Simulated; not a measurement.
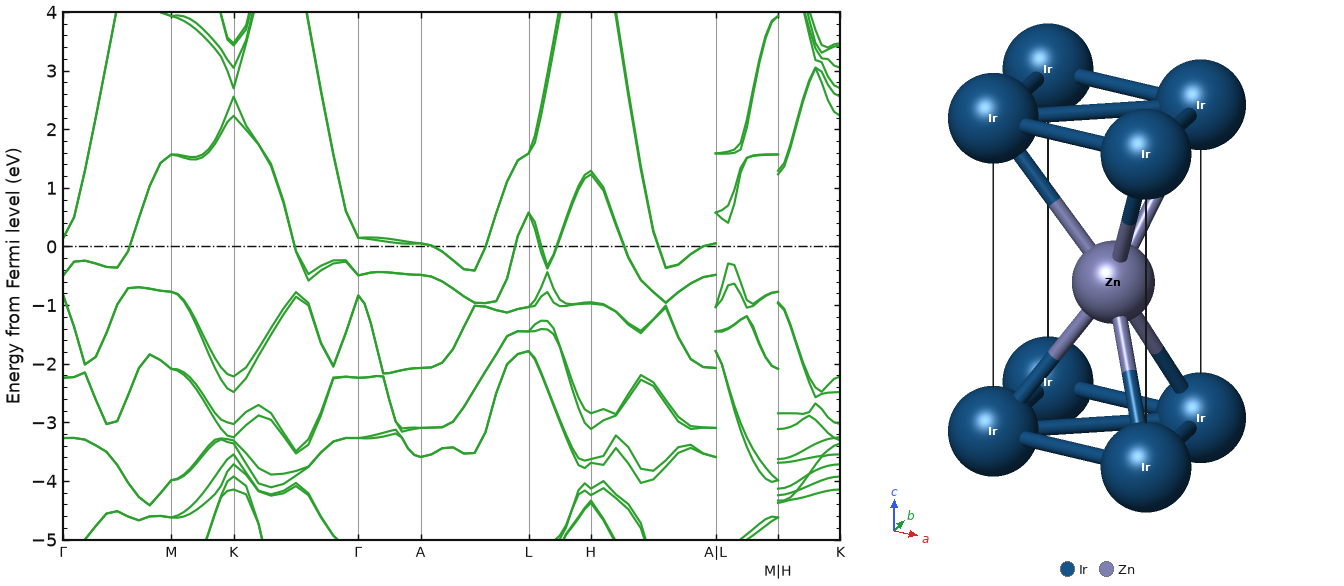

Band structure, beside the structure. Energies are counted from the Fermi level.

The material is ZnIr, space group P-6m2, 2 atoms in the cell, ZnIr type.

Computed with an electronic-structure code: DFT r2SCAN, spin-orbit coupling, plane waves, PAW, 10×10×6 k mesh, 500 eV cutoff.

**Is there a gap at the Fermi level?**

A metal: 4 spinor bands cross the Fermi level along this path (the two partners of a degenerate pair count as two).

The r2SCAN single point with spin-orbit coupling behind this needed 61 s of wall time on 4 threads of Arm Neoverse V1. Shared host; development build.
